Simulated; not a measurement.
# Relaxation around Si on the Sc site in Sc₂Si₂O₇

Si on the Sc site in Sc₂Si₂O₇, a crystal with space group C2/m: neutral, in a supercell of 88 atoms whose total spin moment was set to 1 μB. The atoms were relaxed with PBEsol.

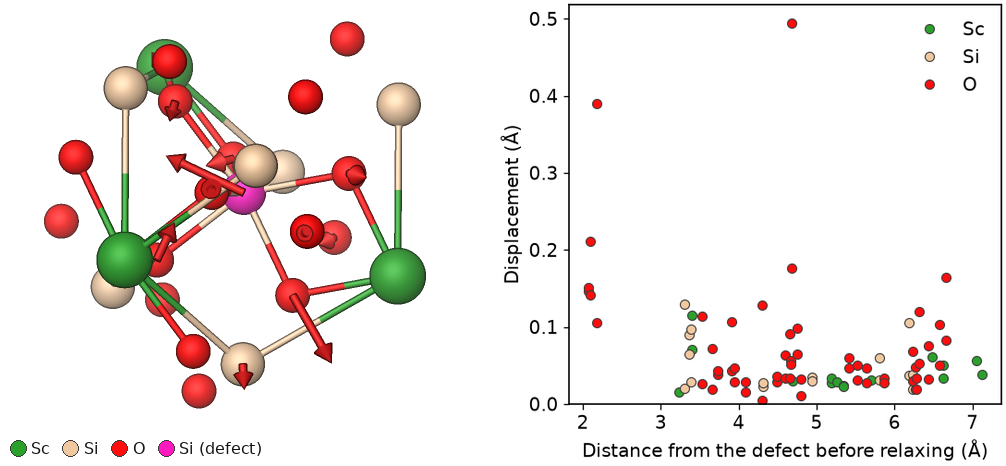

Left: the surroundings of the defect before relaxing, with arrows 4 times as long as the displacements. Right: how far each other atom moves.

The nearest neighbours of the Si atom are six O. Some of them move toward it and others away: O from 2.08–2.17 Å to 1.75–2.90 Å. One Si from farther out comes as near as that, 3.00 Å away. Si itself leaves the site's centre by 0.42 Å. The largest displacement of another atom is 0.49 Å; beyond 4.7 Å, half the shortest distance between a defect and its periodic image, no atom moves by more than 0.17 Å.

Cost of the run (relaxation of atoms, PBEsol, spin-polarised, Sc15Si17O56, 88 atoms, k-mesh 1×1×1, cutoff 420 eV): 2.4 min of wall time on 4 threads of Arm Neoverse V2, shared host.
